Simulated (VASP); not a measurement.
# Structure of InAs

InAs (space group F4̄3m, No. 216); a = 6.185 Å. This is the relaxed structure, by PBE in VASP.

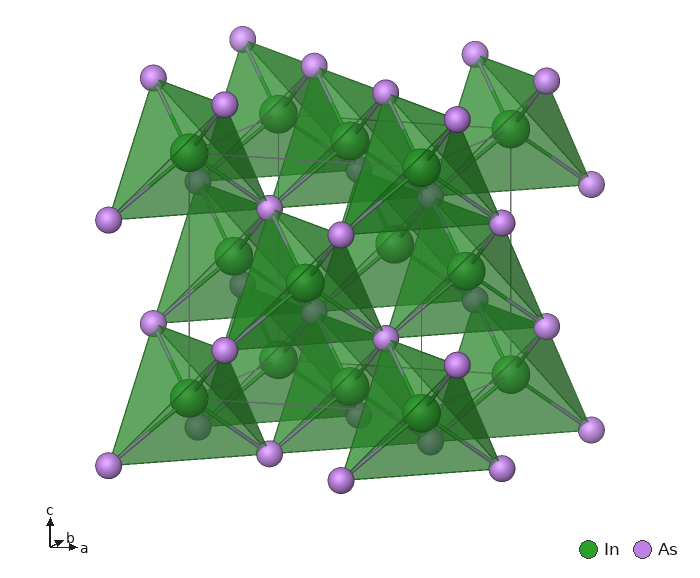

The In atoms sit inside the shaded polyhedra. Thin lines mark the conventional cell. Atoms beyond the cell are drawn where they complete the neighbours of those inside.

Each In has four As neighbours, 2.68 Å away, at the corners of a regular tetrahedron. The InAs₄ tetrahedra share corners with one another. Each As is bound to four In. Taken together, the bonds run through the whole crystal in three dimensions.

With 4 formula units in a cell of 236.6 Å³ the density is 5.33 g/cm³. The relaxed cell's volume is 6.4 % larger than the measured one.

Run time: 14 s on 2 MPI ranks of Intel Xeon 6975P-C (Granite Rapids), shared host (VASP, cell relaxation, PBE, InAs, 2 atoms, k-mesh 10×10×10, cutoff 400 eV).
